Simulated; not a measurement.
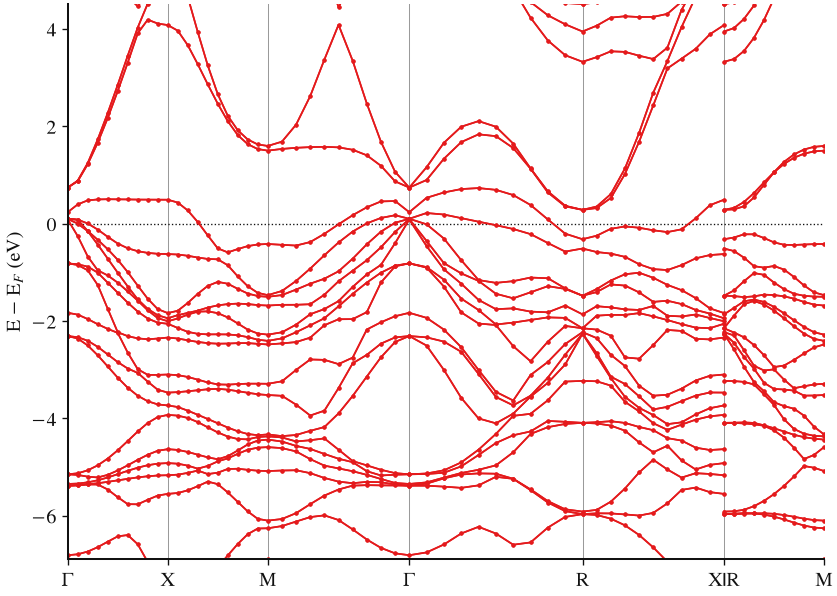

Band structure. Energies are counted from the Fermi level.

**What lattice type does the k path imply?**

A simple cubic lattice: the path Γ–X–M–Γ–R–X|R–M runs through the special points of its Brillouin zone.

System: InPt₃, space group Pm-3m (No. 221), 4 atoms in the cell, InPt3 type.

Method: DFT PBE, spin-orbit coupling, plane waves, PAW, 6×6×6 k mesh, 420 eV cutoff, Gaussian smearing of 0.05 eV.

**Is there a gap at the Fermi level?**

A metal: bands cross the Fermi level along this path.

**Which levels at Γ lie nearest to the Fermi level?**

At Γ the nearest levels lie 0.82 eV below and 0.08 eV above the Fermi level.

**On which lines of the path do bands cross the Fermi level?**

Bands cross the Fermi level on Γ–X, X–M, M–Γ, Γ–R and R–X, and not on R–M.

The cell is at 10 GPa in this functional.

Timing: the PBE single point with spin-orbit coupling behind this (4 atoms in its input) needed 28 s (wall time) on 8 threads of Arm Neoverse V1, with a peak memory of 1.1 GiB. The host was shared, and the program was a development build.
